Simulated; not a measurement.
# PtGe: electrical resistivity against temperature

PtGe (space group Pnma, No. 62); a = 5.811 Å, b = 3.768 Å and c = 6.163 Å. Computed with PBE: phonons by linear response on 2 × 4 × 2 wavevectors and couplings interpolated to a 12 × 16 × 8 mesh, at the computed lattice constants.

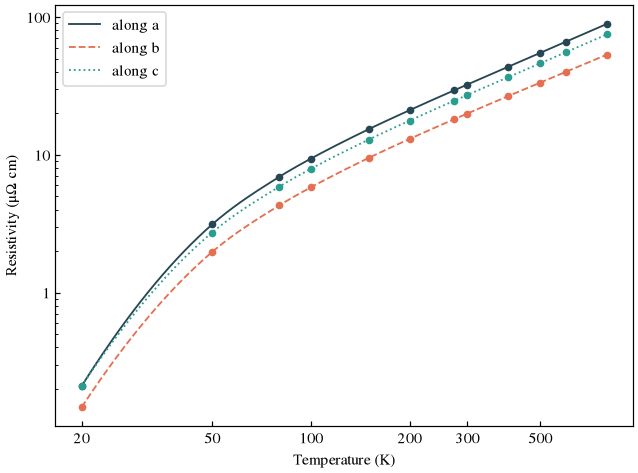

At 300 K scattering by phonons gives 32.4 μΩ cm along a, 19.9 μΩ cm along b and 27.2 μΩ cm along c. Above room temperature the resistivity along a rises as T to the power 1.04, in proportion to T, as the number of phonons does. Impurities, defects and surfaces, which add to the resistivity of a real sample, are left out.

Spin–orbit coupling is left out; with Pt in the crystal it can change these values noticeably.

Run time: 3.3 min on 1 × NVIDIA GB200 (shared by up to 2 runs) with 16 threads of Arm Neoverse V2, shared host (DFPT phonons and electron-phonon coupling, PBE, GePt, 8 atoms, k-mesh 6×8×6, cutoff 420 eV, q-mesh 2×4×2, dense mesh 12×16×8).
